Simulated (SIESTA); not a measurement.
# TiAl₃: 7 runs along one coordinate

System: TiAl₃ (4 atoms in the cell).
Method: Kohn-Sham DFT of a periodic cell, PBEsol, PseudoDojo 0.4 standard, converted to PSML, no spin polarisation (SIESTA 5.4.2).

The 7 runs differ only in the geometry, by an even scaling of the cell at fixed fractional positions. The structure derives from a Materials Project entry.

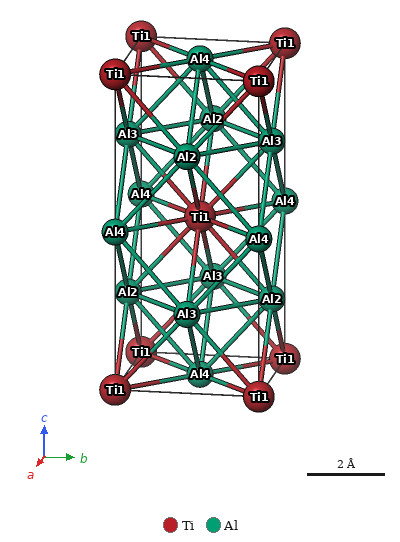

Figure 1. The structure of run 4 (ball-and-stick view of the cell 2 times as large as that of the calculation, set on its symmetry axes, seen slightly off an axis; atoms are numbered from 1 in the order of the input). An atom can appear more than once, as a periodic image.

### Input of run 4
```
SystemName                      TiAl3
SystemLabel                     TiAl3
NumberOfSpecies                 2
NumberOfAtoms                   4
%block ChemicalSpeciesLabel
  1  22 Ti
  2  13 Al
%endblock ChemicalSpeciesLabel

LatticeConstant                 1.0 Ang
%block LatticeVectors
    -1.9111067713     1.9111067713     4.2806687947
     1.9111067713    -1.9111067713     4.2806687947
     1.9111067713     1.9111067713    -4.2806687947
%endblock LatticeVectors
AtomicCoordinatesFormat         Fractional
%block AtomicCoordinatesAndAtomicSpecies
     0.0000000000     0.0000000000     0.0000000000  1  Ti
     0.2500000000     0.7500000000     0.5000000000  2  Al
     0.7500000000     0.2500000000     0.5000000000  2  Al
     0.5000000000     0.5000000000     0.0000000000  2  Al
%endblock AtomicCoordinatesAndAtomicSpecies

%block kgrid.MonkhorstPack
   10   0   0  0.0
    0  10   0  0.0
    0   0  10  0.0
%endblock kgrid.MonkhorstPack
XC.Functional                   GGA
XC.Authors                      PBEsol
PAO.BasisSize                   DZP
PAO.EnergyShift                 0.003 Ry
Mesh.Cutoff                     800 Ry
OccupationFunction              FD
ElectronicTemperature           0.05 eV
MaxSCFIterations                120
SCF.MustConverge                false
SCF.Mixer.Method                Pulay
SCF.Mixer.Weight                0.25
SCF.Mixer.History               8
SCF.DM.Tolerance                5.0e-05
SCF.H.Tolerance                 1.0e-03 eV
WriteForces                     true
Charge.Mulliken                 end
%block PAO.Basis
  Ti 5
  n=3 0 2
    3.151 0.000
  n=4 0 2
    8.703 0.000
  n=3 1 2
    3.568 0.000
  n=4 1 1
    8.703
  n=3 2 2
    6.267 0.000
%endblock PAO.Basis
```

Command:
```bash
siesta < TiAl3.fdf > TiAl3.out 2>&1
```

Lattice vectors (Å) and fractional positions of run 4:
```
  -1.911107    1.911107    4.280669
   1.911107   -1.911107    4.280669
   1.911107    1.911107   -4.280669
Ti  0.000000  0.000000  0.000000
Al  0.250000  0.750000  0.500000
Al  0.750000  0.250000  0.500000
Al  0.500000  0.500000  0.000000
```

Run 5 differs from it as follows:
```diff
-    -1.9111067713     1.9111067713     4.2806687947
-     1.9111067713    -1.9111067713     4.2806687947
-     1.9111067713     1.9111067713    -4.2806687947
+    -1.9237634764     1.9237634764     4.3090184209
+     1.9237634764    -1.9237634764     4.3090184209
+     1.9237634764     1.9237634764    -4.3090184209
```

### Results, with one run withheld

```csv
run,volume per atom (Å³),"free energy per atom, from the lowest run given (meV)",pressure (GPa)
1,14.696,21.97,7.99
2,15.009,9.33,5.04
3,15.322,2.18,2.36
4,15.634,0.00,−0.06
5,15.947,?,?
6,16.260,8.73,−4.23
7,16.572,18.78,−6.01
```

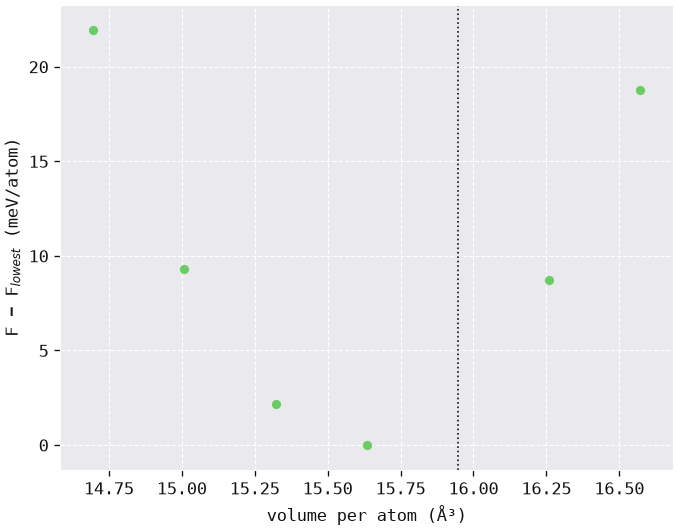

Figure 2. Free energy per atom of the runs given; the dotted line marks run 5.

Fit the runs given and predict run 5.

A cubic polynomial in V^(−2/3) (the Birch–Murnaghan form), fitted to the 6 runs given, misses them by at most 0.01 meV per atom. With x = V^(−2/3) − 0.16045 Å⁻², it reads F = 0.10218 + 440.01 x + 4.9434e+05 x² − 71667 x³ (meV per atom). At run 5 it gives 2.32 meV per atom, and the run itself gives 2.35. The slope of the fit gives a pressure −dF/dV of −2.27 GPa there, and the run prints −2.26 GPa. The fit has its minimum at 15.624 Å³ per atom, where V d²F/dV² gives 115 GPa. Cell shape and fractional positions are held, so this is the stiffness under even scaling; the relaxed bulk modulus wasn't computed.

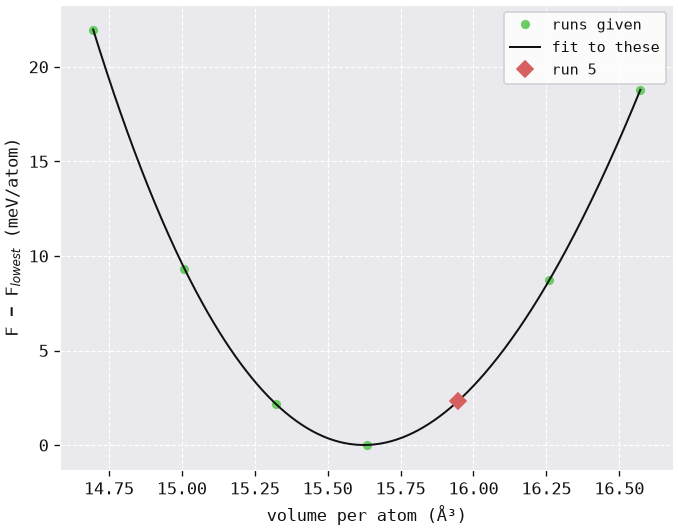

Figure 3. The fit and the withheld run.

### Some lines of the output (run 5)
```
[...]
outcell: Cell volume (Ang**3)        :     63.7884
stepf: Fermi-Dirac step function
siesta: Etot    =     -1803.361563
siesta: FreeEng =     -1803.372609
        iscf     Eharris(eV)        E_KS(eV)     FreeEng(eV)     dDmax    Ef(eV) dHmax(eV)
siesta: E_KS(eV) =            -1804.2901
siesta: E_KS - E_eggbox =     -1804.2901
siesta: Etot    =     -1804.290149
siesta: FreeEng =     -1804.303734
siesta:         Fermi =      -6.821589
siesta: Cell volume =         63.788398 Ang**3
    Orbital volume contribution        =           6.984124 eV
```

Notes: Points of doubt noted for this run: mulliken charges of long orbitals. With a small basis of atomic orbitals these values can differ much from converged plane-wave results.

Time and hardware: 7 timed runs behind this (PBEsol single point; inputs of 4 atoms) took 5.8 to 7.1 min of wall time each (median 6.2 min), on one thread of Arm Neoverse V1. The hosts were shared with other jobs.
